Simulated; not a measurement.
# Lattice dynamics of KF (Carobbiite, Fm-3m), part 3 of 3

How does KF (Carobbiite, Fm-3m) vibrate, and is this structure a minimum?

DFT LDA, scalar-relativistic, plane waves, PAW; PAW set soft_1.

So far, highest frequency on the path or at a solved wavevector (cm⁻¹): step 6 (phonons on a q mesh) 339. The relaxed cell has a = 5.162 Å (conventional setting).

## Step 7: The same by displaced supercells

Finite displacements in a 2×2×2 supercell give force constants from forces alone. They are exact at the wavevectors that the supercell holds, where they check the linear-response result.

Input file input.yaml:

```yaml
crystal:
  lattice:
    - [0.0, 2.5810340524, 2.5810340524]
    - [2.5810340524, 0.0, 2.5810340524]
    - [2.5810340524, 2.5810340524, 0.0]
  atoms:
    - { symbol: K, position: [0.0, 0.0, 0.0] }
    - { symbol: F, position: [0.5, 0.5, 0.5] }
kpoints:
  mp_grid: { grid: [8, 8, 8] }
hamiltonian:
  xc: lda
  pseudopotentials: { kind: paw, paw: { folder: soft_1 }, xc_functional: pbe }
scf:
  occupations: { method: fixed }
output:
  eigenvalues: true
phonons:
  method: fd
  supercell: [2, 2, 2]
  temperatures: { t_max: 1000, t_step: 50 }
  qpath:
    path:
      - [[0.0, 0.0, 0.0], [0.5, 0.0, 0.5], [0.625, 0.25, 0.625]]
      - [[0.375, 0.375, 0.75], [0.0, 0.0, 0.0], [0.5, 0.5, 0.5], [0.5, 0.25, 0.75], [0.5, 0.0, 0.5]]
    npoints: 10
  non_analytic_term:
    high_frequency_dielectric_tensor: [[2.0972, 0.0, 0.0], [0.0, 2.0972, 0.0], [0.0, 0.0, 2.0972]]
    born_effective_charges:
      - { species: K, tensor: [[1.1497, 0.0, 0.0], [0.0, 1.1497, 0.0], [0.0, 0.0, 1.1497]] }
      - { species: F, tensor: [[-1.1497, 0.0, 0.0], [0.0, -1.1497, 0.0], [0.0, 0.0, -1.1497]] }
    source: "zone-centre run at this cell"
```

Launch:

```console
$ dft run input.yaml --threads 4 --pin off --max-ram 10240MiB --backend cpu --events-out ev --progress --plain --runs-dir out
```

Numbers of over 12 decimals in the logs are rounded to 6 here.

What it wrote:

```text
[...]
Crystal: 16 atoms, lattice volume = 275.107 Å³
Basis set: ecut = 420 eV, 5329 PW (Γ)
Bands: 80, of which v1, the nominal top of the filled ones, is band 64 counted from 1 (63 counted from 0)
Symmetry: 384 space group operations
k-points: 8 of 64
[...]
SCF iter   1: F=—  HF=-18342.256895 eV  |F-HF|=—  |Δ(HF+E_count)|=         —  Δρ=4.48e-8  dr2=4.92e-12  ethr=1.00e-12  ⟨swp⟩=3.0  Hψ=1597  notcnv=0
[...]
SCF iter   2: F=-18342.256895 eV  HF=-18342.256895 eV  |F-HF|=0.00e0  |Δ(HF+E_count)|=    0.00e0  Δρ=2.16e-8  dr2=4.06e-13  ethr=1.00e-12  ⟨swp⟩=3.0  Hψ=1376  notcnv=0
SCF 1 converged in 2 iterations: F = -18342.256895 eV  dr2 = 4.06e-13
[...]
Symmetry: 8 space group operations
k-points: 13 of 64 (time reversal used)
[...]
SCF iter   8: F=-18342.256884 eV  HF=-18342.256884 eV  |F-HF|=3.64e-12  |Δ(HF+E_count)|=    0.00e0  Δρ=5.46e-8  dr2=4.81e-12  ethr=1.00e-12  ⟨swp⟩=5.0  Hψ=3679  notcnv=0
SCF 2 converged in 8 iterations: F = -18342.256884 eV  dr2 = 4.81e-12
[...]
SCF iter   7: F=-18342.256885 eV  HF=-18342.256885 eV  |F-HF|=3.64e-12  |Δ(HF+E_count)|=    0.00e0  Δρ=3.23e-8  dr2=2.68e-12  ethr=1.00e-12  ⟨swp⟩=5.0  Hψ=3898  notcnv=0
SCF 3 converged in 7 iterations: F = -18342.256885 eV  dr2 = 2.68e-12
[...]
SCF converged after 2 iterations
Free energy (F): -18342.256895 eV
[...]
Internal energy: -18342.256895 eV  (E = F + TS)
E sigma→0 (E₀):  -18342.256895 eV
Fermi energy:    1.768267 eV
[...]
--- Band table (eV; the first three rows and the last of 8) ---
  k-point 0: bands = [... 60 lower, 1.7459, 1.7683, 1.7683, 1.7683, 8.1343, 9.7452, 9.7452, 9.7452, ... 12 higher]
  k-point 1: bands = [... 60 lower, 1.6829, 1.6829, 1.6967, 1.6967, 8.6161, 10.0708, 10.0708, 10.0708, ... 12 higher]
  k-point 2: bands = [... 60 lower, 1.5294, 1.5294, 1.5294, 1.5294, 9.7769, 9.7769, 10.8356, 10.8356, ... 12 higher]
  k-point 7: bands = [... 60 lower, 1.7000, 1.7000, 1.7000, 1.7000, 10.4889, 10.4889, 10.4889, 10.4889, ... 12 higher]
--- Phonons: 2 displaced members + reference (amplitude 0.0025 Å, Σ member SCF iterations 15) ---
  symmetry images taken by strict's conditions (phonons.symmetry_images: auto; settled by no image being taken that strict refuses); asymmetry of the core-correction force 3.6e-15 eV/Å at the most on a site, 3.0e-14 eV/Å summed over every site of the supercell
  ASR residual: 3.742e-4 → 0.000e0 eV/Å²; symmetrization residual: 7.355e-5 eV/Å²
  largest component of a force at the reference: 1.8e-28 eV/Å
  ASR residual per site (eV/Å²): 5.70e-5 3.74e-4
  Γ frequencies (cm⁻¹): 0.00 0.00 0.00 210.68 210.68 210.68
[...]
```

Wall time 8.8 s (4 threads of Intel Xeon Platinum 8488C (Sapphire Rapids), shared host); peak memory 0.79 GiB; 31 s of CPU time.

This step gave:

| Quantity | Value |
| --- | --- |
| atoms in the supercell | 16 |
| sum-rule residual before enforcement | 3.74e-4 eV/Å² |

Interpolated from a 2×2×2 supercell, rough between the solved points, with the LO-TO term (at Γ the limit along the path; where Γ stands inside the path, tables give the limit on arrival). Phonon branches along the path, in cm⁻¹:

| point | branch 1 | branch 2 | branch 3 | branch 4 | branch 5 | branch 6 |
| --- | --- | --- | --- | --- | --- | --- |
| Γ | 0 | 0 | 0 | 211 | 211 | 339 |
| X | 87 | 87 | 170 | 218 | 218 | 228 |
| U | 105 | 150 | 152 | 207 | 224 | 230 |
| jump to K | 105 | 150 | 152 | 207 | 224 | 230 |
| Γ | 0 | 0 | 0 | 211 | 211 | 339 |
| L | 129 | 129 | 193 | 193 | 210 | 275 |
| W | 135 | 135 | 150 | 200 | 228 | 228 |
| X | 87 | 87 | 170 | 218 | 218 | 228 |

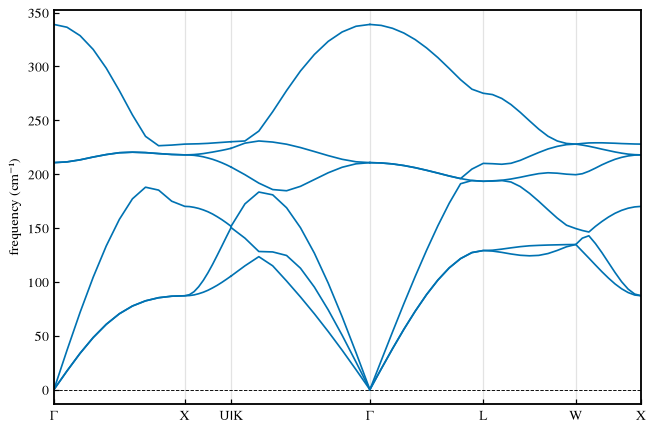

Phonon branches along the path.

The phonon density of states has structure finer than the step of the table below, so its rows give means over 25 cm⁻¹, whole bins alone (the curve runs from 2.5 to 338 cm⁻¹). Peaks (cm⁻¹: height): 122.5: 0.0467, 172.5: 0.0366, 217.5: 0.0659.

Tetrahedra on a 22×22×22 mesh, mean over bins of 5 cm-1. Interpolated from a 2×2×2 supercell, rough between the solved points. The phonon density of states by wavenumber; means over each step:

| wavenumber (cm⁻¹) | phonon density of states (1/cm⁻¹/cell) |
| --- | --- |
| 25 | 6.3e-4 |
| 50 | 0.00288 |
| 75 | 0.00983 |
| 100 | 0.0263 |
| 125 | 0.0387 |
| 150 | 0.0142 |
| 175 | 0.0257 |
| 200 | 0.0446 |
| 225 | 0.0475 |
| 250 | 0.0122 |
| 275 | 0.00942 |
| 300 | 0.00538 |
| 325 | 0.00265 |

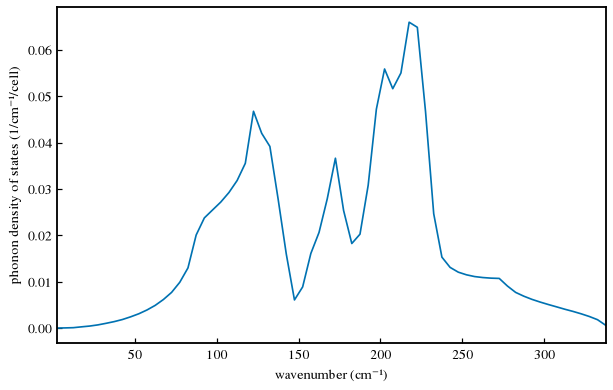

Phonon density of states against wavenumber.

At Γ the two methods differ by at most 0.0 cm⁻¹.

## Step 8: Summary of results

| Property | Result |
| --- | --- |
| space group after relaxation (within 0.01 Å) | Fm-3m |
| volume per atom | 17.2 Å³ |
| gap on the k-mesh | 6.37 eV |
| highest optical mode at the zone centre (no LO-TO term) | 211 cm⁻¹ |
| top of the zone-centre spectrum with the field | 339 cm⁻¹ |
| lowest optical zone-centre mode | 211 cm⁻¹ |
| mean high-frequency dielectric constant | 2.10 |
| mean static dielectric constant | 5.43 |
| largest Born charge (third of the trace) | 1.15 e |
| lowest mode on the q mesh (acoustic modes at Γ apart) | 62.7 cm⁻¹ |
| highest frequency on the path or at a solved wavevector | 339 cm⁻¹ |
| zero-point energy per atom | 33.1 meV |
| heat capacity at 300 K | 23.3 J/(mol atoms K) |
| vibrational entropy at 300 K | 31.4 J/(mol atoms K) |
| Debye temperature (second moment) | 349 K |
| imaginary modes on the 4×4×4 q mesh | none |

**Reading.** The structure is a minimum as far as tested: no mode is imaginary at the 8 irreducible wavevectors of the 4×4×4 mesh, and the softest away from the acoustic zeros lies at 63 cm⁻¹. Without the field, the optical modes at Γ form one degenerate level at 211 cm⁻¹. The highest mode in this list at Γ, 210.7 cm⁻¹, has its largest share on F (67 % of the kinetic energy). With the macroscopic field of the longitudinal modes the top of the zone-centre spectrum lies at 339 cm⁻¹, against 211 cm⁻¹ without it. Lattice motion raises the mean dielectric constant from 2.097 to 5.430. The strongest infrared line is at 211 cm⁻¹. Finite displacements and linear response differ by 0.0 cm⁻¹ in the highest zone-centre mode. The PAW files were made for PBE and serve the other functionals too. These are harmonic frequencies at zero temperature: anharmonic shifts, linewidths and thermal expansion are left out.

[Logs are printed without paths, hosts, clocks, repeated set-up lines and the standing remarks that a program may print on its own settings, such as how far it seeks lower states.]

[Hosts, paths, dates, database ids (printed as entryN), source tags and the programs' standing remarks are cut or masked in the printed files.]
